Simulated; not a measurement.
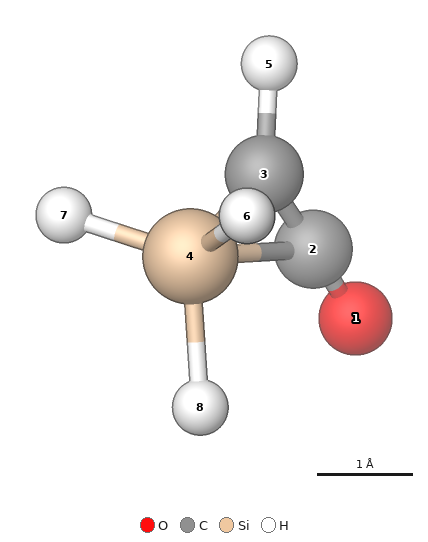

*The starting structure (ball-and-stick view, seen at a tilt; atoms are numbered from 1 in the order of the input).*

## Run report: C$_{2}$H$_{4}$OSi, geometry relaxation

- system: C$_{2}$H$_{4}$OSi
- method: RKS PBE-D4/def2-SVP

Figures and captions count atoms from 1; the log counts them from 0 in places.

Input
```yaml
crystal:
  periodic: [false, false, false]
  atoms:
    - {symbol: O, position_ang: [0.802939, -1.029019, 1.563051]}
    - {symbol: C, position_ang: [0.794778, -0.461367, 0.753265]}
    - {symbol: C, position_ang: [0.749630, 0.169218, -0.151192]}
    - {symbol: Si, position_ang: [-0.686109, 0.163322, -0.315110]}
    - {symbol: H, position_ang: [1.580884, 0.683241, -0.784667]}
    - {symbol: H, position_ang: [-0.896501, 1.612905, -0.139204]}
    - {symbol: H, position_ang: [-0.717576, -0.509182, -1.627993]}
    - {symbol: H, position_ang: [-1.628046, -0.629119, 0.701849]}
basis:
  gaussian: {orbitals: def2-SVP}
hamiltonian: {xc: pbe, dispersion: d4}
relax: {f_tol: 0.03, max_steps: 250}
```

Run on 2 threads of Intel Xeon @ 2.50GHz, 11 GiB of memory available, shared host.

Launched with:
```bash
dft run in.yaml --threads 2 --pin off --events-out ev --progress --plain --max-ram 4352MiB
```

Log
```
Functional definition: PBE
  name "PBE"
  cite "Perdew, Burke & Ernzerhof, Phys. Rev. Lett. 77, 3865 (1996) doi:10.1103/PhysRevLett.77.3865"
  parent pbe
  parameter kappa = 0.804
  parameter beta = 0.06672455060314922
  exchange = pbe_x(kappa = kappa, mu = beta*pi^2/3)
  correlation = pbe_c(beta = beta)
887 factors; their error is unknown
mean field evaluation 1: about -12026.5388 eV, gradient 7.0e1 eV
mean field evaluation 2: about -12015.5608 eV, gradient 9.3e1 eV
mean field evaluation 4: about -12037.7682 eV, gradient 1.3e1 eV
mean field evaluation 8: about -12038.0305 eV, gradient 1.5e-1 eV
mean field evaluation 16: about -12038.0306 eV, gradient 3.4e-5 eV
mean field -12038.03058977 eV, -442.3894645038 hartree, gradient 3.4e-5 eV, S^2 0.000000; 0 other end points of the search recorded, 0 dependent functions left out
the calculation of the forces begins
reference -12038.03061928 eV, -442.3894655884 hartree; 19, 19 occupied and 61, 61 virtual orbitals, 887 factors
relax step   1: F+E_penalty+E_count = -12038.18948421 eV  Δ(F+E_penalty+E_count) = +0.000e0 eV  max|allowed force component| = 3.154e1 eV/Å  Δτ_max = 0.0000 Å  (26 SCF iters, accepted)
these checks for a lower state are left out or cut short: starts, cluster_reference, orbital_swaps, neighbouring_geometries, increment
887 factors; their error is unknown
mean field -12044.87142229 eV, -442.6408604620 hartree, gradient 1.1e-5 eV, S^2 0.000000; 0 other end points of the search recorded, 0 dependent functions left out
the calculation of the forces begins
reference -12044.87145143 eV, -442.6408615330 hartree; 19, 19 occupied and 61, 61 virtual orbitals, 887 factors
relax step   2: F+E_penalty+E_count = -12045.02668791 eV  Δ(F+E_penalty+E_count) = -6.837e0 eV  max|allowed force component| = 1.207e1 eV/Å  Δτ_max = 0.1947 Å  (36 SCF iters, accepted)
these checks for a lower state are left out or cut short: starts, cluster_reference, orbital_swaps, neighbouring_geometries, increment
887 factors; their error is unknown
mean field evaluation 32: about -12047.2899 eV, gradient 1.4e-5 eV
mean field -12047.28985410 eV, -442.7297361920 hartree, gradient 1.4e-5 eV, S^2 0.000000; 0 other end points of the search recorded, 0 dependent functions left out
the calculation of the forces begins
reference -12047.28988335 eV, -442.7297372666 hartree; 19, 19 occupied and 61, 61 virtual orbitals, 887 factors
relax step   3: F+E_penalty+E_count = -12047.44113116 eV  Δ(F+E_penalty+E_count) = -2.414e0 eV  max|allowed force component| = 3.851e0 eV/Å  Δτ_max = 0.1968 Å  (36 SCF iters, accepted)
these checks for a lower state are left out or cut short: starts, cluster_reference, orbital_swaps, neighbouring_geometries, increment
887 factors; their error is unknown
mean field -12048.05772479 eV, -442.7579549193 hartree, gradient 4.5e-6 eV, S^2 0.000000; 0 other end points of the search recorded, 0 dependent functions left out
the calculation of the forces begins
reference -12048.05775448 eV, -442.7579560103 hartree; 19, 19 occupied and 61, 61 virtual orbitals, 887 factors
relax step   4: F+E_penalty+E_count = -12048.20690022 eV  Δ(F+E_penalty+E_count) = -7.658e-1 eV  max|allowed force component| = 1.498e0 eV/Å  Δτ_max = 0.1999 Å  (30 SCF iters, accepted)
these checks for a lower state are left out or cut short: starts, cluster_reference, orbital_swaps, neighbouring_geometries, increment
887 factors; their error is unknown
mean field -12048.29117275 eV, -442.7665339736 hartree, gradient 2.4e-5 eV, S^2 0.000000; 0 other end points of the search recorded, 0 dependent functions left out
the calculation of the forces begins
reference -12048.29120285 eV, -442.7665350796 hartree; 19, 19 occupied and 61, 61 virtual orbitals, 887 factors
relax step   5: F+E_penalty+E_count = -12048.43611805 eV  Δ(F+E_penalty+E_count) = -2.292e-1 eV  max|allowed force component| = 7.860e-1 eV/Å  Δτ_max = 0.1949 Å  (29 SCF iters, accepted)
these checks for a lower state are left out or cut short: starts, cluster_reference, orbital_swaps, neighbouring_geometries, increment
887 factors; their error is unknown
mean field -12048.33028193 eV, -442.7679712092 hartree, gradient 1.8e-5 eV, S^2 0.000000; 0 other end points of the search recorded, 0 dependent functions left out
the calculation of the forces begins
reference -12048.33031210 eV, -442.7679723182 hartree; 19, 19 occupied and 61, 61 virtual orbitals, 887 factors
relax step   6: F+E_penalty+E_count = -12048.47427648 eV  Δ(F+E_penalty+E_count) = -3.816e-2 eV  max|allowed force component| = 3.512e-1 eV/Å  Δτ_max = 0.0873 Å  (29 SCF iters, accepted)
these checks for a lower state are left out or cut short: starts, cluster_reference, orbital_swaps, neighbouring_geometries, increment
887 factors; their error is unknown
mean field -12048.36629879 eV, -442.7692948044 hartree, gradient 1.3e-5 eV, S^2 0.000000; 0 other end points of the search recorded, 0 dependent functions left out
the calculation of the forces begins
reference -12048.36632910 eV, -442.7692959185 hartree; 19, 19 occupied and 61, 61 virtual orbitals, 887 factors
relax step   7: F+E_penalty+E_count = -12048.50763582 eV  Δ(F+E_penalty+E_count) = -3.336e-2 eV  max|allowed force component| = 1.102e0 eV/Å  Δτ_max = 0.1954 Å  (35 SCF iters, accepted)
these checks for a lower state are left out or cut short: starts, cluster_reference, orbital_swaps, neighbouring_geometries, increment
887 factors; their error is unknown
mean field evaluation 64: about -12048.3785 eV, gradient 1.4e-1 eV
mean field -12048.37851473 eV, -442.7697437322 hartree, gradient 1.3e-5 eV, S^2 0.000000; 0 other end points of the search recorded, 0 dependent functions left out
the calculation of the forces begins
reference -12048.37854504 eV, -442.7697448459 hartree; 19, 19 occupied and 61, 61 virtual orbitals, 887 factors
relax step   8: F+E_penalty+E_count = -12048.51973628 eV  Δ(F+E_penalty+E_count) = -1.210e-2 eV  max|allowed force component| = 4.506e-1 eV/Å  Δτ_max = 0.0160 Å  (30 SCF iters, accepted)
these checks for a lower state are left out or cut short: starts, cluster_reference, orbital_swaps, neighbouring_geometries, increment
887 factors; their error is unknown
mean field -12048.37675962 eV, -442.7696792329 hartree, gradient 6.0e-6 eV, S^2 0.000000; 0 other end points of the search recorded, 0 dependent functions left out
the calculation of the forces begins
reference -12048.37678946 eV, -442.7696803294 hartree; 19, 19 occupied and 61, 61 virtual orbitals, 887 factors
relax step   9: F+E_penalty+E_count = -12048.51718322 eV  Δ(F+E_penalty+E_count) = +2.553e-3 eV  max|allowed force component| = 2.419e-1 eV/Å  Δτ_max = 0.1192 Å  (28 SCF iters, rejected (line search))
these checks for a lower state are left out or cut short: starts, cluster_reference, orbital_swaps, neighbouring_geometries, increment
887 factors; their error is unknown
mean field -12048.38440727 eV, -442.7699602787 hartree, gradient 1.2e-5 eV, S^2 0.000000; 0 other end points of the search recorded, 0 dependent functions left out
the calculation of the forces begins
reference -12048.38443740 eV, -442.7699613862 hartree; 19, 19 occupied and 61, 61 virtual orbitals, 887 factors
relax step  10: F+E_penalty+E_count = -12048.52505183 eV  Δ(F+E_penalty+E_count) = -5.316e-3 eV  max|allowed force component| = 1.047e-1 eV/Å  Δτ_max = 0.0596 Å  (29 SCF iters, accepted)
these checks for a lower state are left out or cut short: starts, cluster_reference, orbital_swaps, neighbouring_geometries, increment
887 factors; their error is unknown
mean field -12048.38507930 eV, -442.7699849754 hartree, gradient 1.3e-5 eV, S^2 0.000000; 0 other end points of the search recorded, 0 dependent functions left out
the calculation of the forces begins
reference -12048.38510936 eV, -442.7699860802 hartree; 19, 19 occupied and 61, 61 virtual orbitals, 887 factors
relax step  11: F+E_penalty+E_count = -12048.52561427 eV  Δ(F+E_penalty+E_count) = -5.624e-4 eV  max|allowed force component| = 8.194e-3 eV/Å  Δτ_max = 0.0175 Å  (30 SCF iters, accepted)
887 factors; their error is unknown
mean field evaluation 96: about -12048.3857 eV, gradient 5.1e0 eV
```

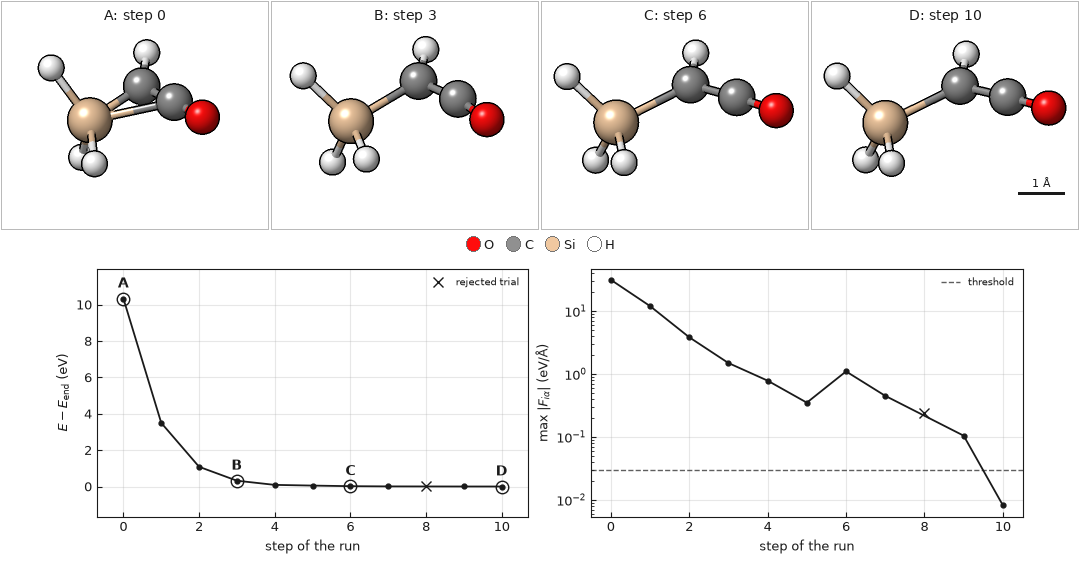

*Frames of the relaxation (ball-and-stick view, seen at a tilt) above the curves, on which the letters mark them (the first geometry is step 0 here and step 1 in the log).*

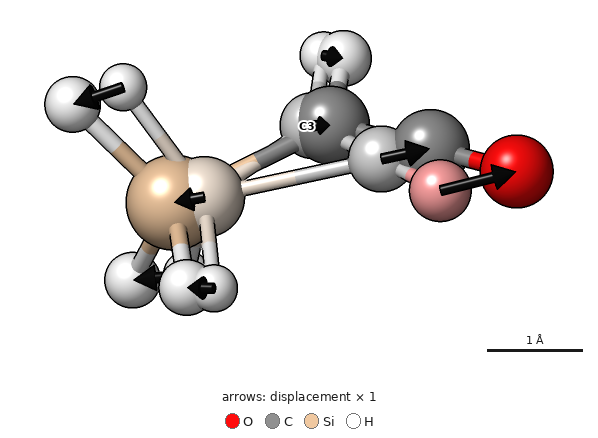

*Start (faint) and end (solid) with the displacements as black arrows, at true length (ball-and-stick view, seen at a tilt). The two geometries are laid on each other by the best rigid fit.*

The energy falls by 10.336 eV in 10 geometry steps. The largest force component goes from 32 to 0.0082 eV/Å. The line search rejected the trial step at point 8 (counted from 0) and went back. The largest move after the best rigid fit is that of O1, 0.83 Å. Largest moves by element: O 0.83 Å, H 0.58 Å, C 0.53 Å, Si 0.33 Å. Distances before and after: C2–Si4 1.930 → 2.797 Å, C3–Si4 1.445 → 1.869 Å, C2–C3 1.104 → 1.325 Å, O1–C2 0.989 → 1.174 Å. Bonds break: C2–Si4 (1.93 → 2.80 Å). Among the angles that change: C2–C3–Si4 97.5° → 121.4°, H6–Si4–H7 123.4° → 107.9°, C2–C3–H5 132.0° → 117.4°. (Atoms are counted from 1 in the order of the input.)

```
mean field -12048.38507930 eV, -442.7699849754 hartree, gradient 1.4e-5 eV, S^2 0.000000; 1 other end points of the search recorded, 0 dependent functions left out
the calculation of the forces begins
reference -12048.38510936 eV, -442.7699860802 hartree; 19, 19 occupied and 61, 61 virtual orbitals, 887 factors
Total energy: -12048.52564433 eV, -442.7751506451 hartree
Atom 0 at     1.470226    -1.276359     1.996252 Å, force     0.003245    -0.005589     0.008195 eV/Å
Atom 1 at     1.203877    -0.634819     1.049556 Å, force     0.000449     0.004950    -0.006735 eV/Å
Atom 2 at     0.859120     0.080027    -0.011001 Å, force    -0.002022     0.002986    -0.004872 eV/Å
Atom 3 at    -0.930283     0.279838    -0.510653 Å, force     0.007187     0.006282    -0.007684 eV/Å
Atom 4 at     1.669169     0.554018    -0.589567 Å, force    -0.001157    -0.004749     0.006668 eV/Å
Atom 5 at    -1.328480     1.731960    -0.503380 Å, force    -0.003420    -0.003353     0.000370 eV/Å
Atom 6 at    -1.161072    -0.256612    -1.898535 Å, force    -0.003566     0.000302     0.002948 eV/Å
Atom 7 at    -1.782558    -0.478054     0.467327 Å, force    -0.000717    -0.000829     0.001110 eV/Å
Dipole moment:     0.031774     0.136601    -0.190982 e Å
```

Trajectory as extended XYZ (Å, eV, eV/Å), 11 frames, from step=1 to step=11
```
8
Properties=species:S:1:pos:R:3:forces:R:3 step=1 energy=-12038.18948
O     0.8029   -1.0290    1.5631    0.4792 -22.0944  31.5421
C     0.7948   -0.4614    0.7533    4.3353   6.6664  -8.9714
C     0.7496    0.1692   -0.1512   20.5125  13.8698 -17.3103
Si   -0.6861    0.1633   -0.3151  -21.5154   0.9998  -4.0101
H     1.5809    0.6832   -0.7847   -1.5973  -0.8978   1.0893
H    -0.8965    1.6129   -0.1392   -1.5726   0.8450  -0.4462
H    -0.7176   -0.5092   -1.6280   -1.4982  -0.0408  -1.0656
H    -1.6280   -0.6291    0.7018    0.8565   0.6520  -0.8278
8
Properties=species:S:1:pos:R:3:forces:R:3 step=2 energy=-12045.02669
O     0.8244   -1.1389    1.7223    0.0290  -1.6989   2.4262
C     0.8387   -0.4718    0.7734    2.8833  -3.7538   5.6955
C     0.8043    0.2213   -0.2188   11.1138   3.6770  -3.9066
Si   -0.7460    0.1869   -0.3560  -12.0651   0.2259  -1.7718
H     1.5864    0.6954   -0.8014    0.1289   0.1731  -0.2311
H    -0.9364    1.6330   -0.1516   -1.4312   0.7805  -0.4512
H    -0.7558   -0.5088   -1.6542   -1.3658   0.0011  -0.9964
H    -1.6154   -0.6171    0.6862    0.7069   0.5952  -0.7648
8
Properties=species:S:1:pos:R:3:forces:R:3 step=3 energy=-12047.44113
O     0.8791   -1.1938    1.8071   -0.0011  -0.4307   0.6152
C     0.9342   -0.5163    0.8483    1.8760  -1.4976   2.3575
C     0.9212    0.2151   -0.1960    2.7432   0.5610  -0.4694
Si   -0.7909    0.1978   -0.3768   -3.8508   0.7878  -1.5858
H     1.7019    0.6858   -0.7737    0.3465   0.2157  -0.2658
H    -1.1150    1.6606   -0.2294   -0.7094   0.0089  -0.3524
H    -0.9358   -0.4652   -1.7207   -0.7296   0.2472  -0.1845
H    -1.5947   -0.5839    0.6413    0.3250   0.1076  -0.1148
8
Properties=species:S:1:pos:R:3:forces:R:3 step=4 energy=-12048.20690
O     0.9350   -1.2293    1.8656    0.3118  -0.5932   0.8841
C     1.0412   -0.5561    0.9177    0.4690  -0.4238   0.6597
C     0.9532    0.1828   -0.1481    0.8462   0.2553  -0.2599
Si   -0.8199    0.2422   -0.4438   -1.4979   0.2932  -0.6012
H     1.7663    0.6386   -0.6975    0.3577   0.2097  -0.2570
H    -1.2760    1.6712   -0.3458   -0.2500   0.0134  -0.1701
H    -1.1041   -0.3776   -1.7836   -0.2607   0.1274  -0.0903
H    -1.4955   -0.5719    0.6354    0.0239   0.1181  -0.1653
8
Properties=species:S:1:pos:R:3:forces:R:3 step=5 energy=-12048.43612
O     1.1068   -1.2720    1.9471    0.4672  -0.4770   0.7390
C     1.1554   -0.6000    0.9948   -0.6272   0.4946  -0.7860
C     0.9486    0.1424   -0.0893    0.3367  -0.1049   0.1891
Si   -0.8663    0.2734   -0.4942   -0.1513  -0.0130   0.0033
H     1.7756    0.6014   -0.6450    0.0321   0.0314  -0.0402
H    -1.3730    1.6888   -0.4480    0.0291   0.0452  -0.0106
H    -1.2065   -0.2982   -1.8432    0.0353  -0.0023  -0.0429
H    -1.5406   -0.5358    0.5779   -0.1219   0.0259  -0.0518
8
Properties=species:S:1:pos:R:3:forces:R:3 step=6 energy=-12048.47428
O     1.1899   -1.2822    1.9717    0.3126  -0.1929   0.3122
C     1.1562   -0.6124    1.0120   -0.3140   0.2203  -0.3512
C     0.9289    0.1250   -0.0669    0.1947   0.0029   0.0172
Si   -0.8727    0.2776   -0.5008   -0.2489  -0.0248   0.0073
H     1.7289    0.6004   -0.6491    0.1264  -0.0308   0.0593
H    -1.3606    1.7019   -0.4629    0.0417   0.0115  -0.0092
H    -1.1936   -0.2875   -1.8595    0.0431   0.0091  -0.0100
H    -1.5770   -0.5229    0.5554   -0.1555   0.0047  -0.0257
8
Properties=species:S:1:pos:R:3:forces:R:3 step=7 energy=-12048.50764
O     1.3820   -1.2904    2.0061   -0.1948   0.7547  -1.1021
C     1.1874   -0.6284    1.0382    0.2821  -0.6419   0.9534
C     0.8966    0.0979   -0.0320   -0.1979  -0.0697   0.0746
Si   -0.9085    0.2768   -0.5035   -0.1114  -0.0095  -0.0011
H     1.6889    0.5802   -0.6250    0.0727  -0.0497   0.0795
H    -1.3413    1.7217   -0.4949    0.0440  -0.0341   0.0225
H    -1.1740   -0.2622   -1.8871    0.0412  -0.0045   0.0433
H    -1.7312   -0.4956    0.4982    0.0640   0.0548  -0.0701
8
Properties=species:S:1:pos:R:3:forces:R:3 step=8 energy=-12048.51974
O     1.3938   -1.2848    1.9995   -0.0343   0.3117  -0.4506
C     1.1927   -0.6287    1.0394    0.0442  -0.2500   0.3651
C     0.8871    0.0946   -0.0287   -0.1409  -0.0310   0.0267
Si   -0.9172    0.2796   -0.5086    0.0560  -0.0112   0.0219
H     1.6901    0.5712   -0.6118    0.0435  -0.0202   0.0338
H    -1.3410    1.7261   -0.4919    0.0224  -0.0286  -0.0049
H    -1.1731   -0.2665   -1.8902    0.0183   0.0167   0.0270
H    -1.7323   -0.4914    0.4922   -0.0092   0.0126  -0.0191
8
Properties=species:S:1:pos:R:3:forces:R:3 step=9 energy=-12048.51718 accepted=F
O     1.5115   -1.2683    1.9901   -0.0243  -0.1723   0.2419
C     1.2001   -0.6378    1.0533    0.1597   0.1104  -0.1369
C     0.8479    0.0741   -0.0043    0.0125  -0.0281   0.0422
Si   -0.9270    0.2777   -0.5071   -0.1142   0.0637  -0.1053
H     1.6613    0.5445   -0.5773    0.0446   0.0339  -0.0434
H    -1.3238    1.7201   -0.5063   -0.0255   0.1787   0.0066
H    -1.1576   -0.2490   -1.8882   -0.0053  -0.0687  -0.1667
H    -1.8123   -0.4613    0.4397   -0.0474  -0.1177   0.1616
8
Properties=species:S:1:pos:R:3:forces:R:3 step=10 energy=-12048.52505
O     1.4531   -1.2792    1.9985    0.0139   0.0742  -0.1047
C     1.2048   -0.6336    1.0480   -0.0551  -0.0593   0.0791
C     0.8638    0.0823   -0.0138    0.0274   0.0064  -0.0064
Si   -0.9270    0.2812   -0.5122   -0.0020  -0.0254   0.0361
H     1.6723    0.5568   -0.5935    0.0103  -0.0056   0.0093
H    -1.3332    1.7310   -0.5024    0.0072   0.0004  -0.0001
H    -1.1657   -0.2575   -1.8977    0.0072   0.0007   0.0001
H    -1.7680   -0.4811    0.4732   -0.0088   0.0087  -0.0134
8
Properties=species:S:1:pos:R:3:forces:R:3 step=11 energy=-12048.52561
O     1.4702   -1.2764    1.9963    0.0032  -0.0056   0.0082
C     1.2039   -0.6348    1.0496    0.0004   0.0050  -0.0067
C     0.8591    0.0800   -0.0110   -0.0020   0.0030  -0.0049
Si   -0.9303    0.2798   -0.5107    0.0072   0.0063  -0.0077
H     1.6692    0.5540   -0.5896   -0.0012  -0.0047   0.0067
H    -1.3285    1.7320   -0.5034   -0.0034  -0.0034   0.0004
H    -1.1611   -0.2566   -1.8985   -0.0036   0.0003   0.0029
H    -1.7826   -0.4781    0.4673   -0.0007  -0.0008   0.0011
```

Results in brief

| quantity | value |
| --- | --- |
| outcome | converged |
| total energy | −12048.5256 eV |
| mean-field energy | −12048.3851 eV |
| dispersion energy | −0.1405 eV |
| SCF solution under orbital rotations | stable |
| largest force (length of the vector) at the end | 0.012 eV/Å |
| dipole moment | 1.14 D |
| wall time | 21 s (CPU time 38 s) |
| peak memory | 0.16 GiB |
